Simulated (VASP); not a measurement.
# Density of states of MgO

Periclase (MgO), cubic, space group Fm3̄m (No. 225); a = 4.222 Å. Computed with optB86b-vdW in VASP (13 × 13 × 13 k-points). The cell was relaxed with optB86b-vdW. Zero is the top of the valence band.

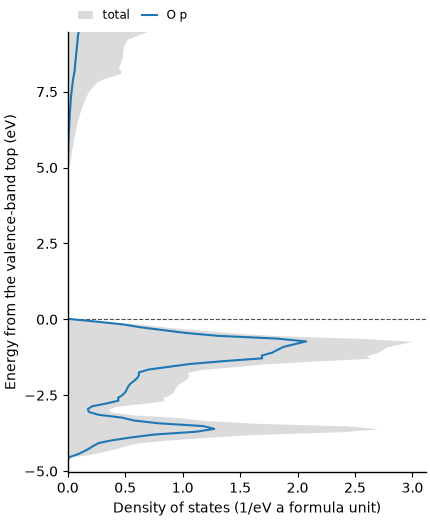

Between 0 and 4.78 eV the mesh has no states: that is the gap. The filled states reach without a break from zero down to about −4.5 eV and hold 6 electrons a formula unit; taken together they are mostly O p (about 60 %). The run's other 2 electrons a formula unit lie deeper. Gaps from optB86b-vdW tend to fall short of measured ones. Just above the gap the states are so sparse that the curve seems empty up to about 5.2 eV. The curves by orbital and the shares of the total count only what lies inside spheres round the atoms; the rest lies between them.

The run (VASP, SCF and DOS, optB86b-vdW, MgO, 2 atoms, k-mesh 13×13×13, cutoff 520 eV) took 23 s on 2 MPI ranks of AMD EPYC 7R43 (Zen 3), shared host.
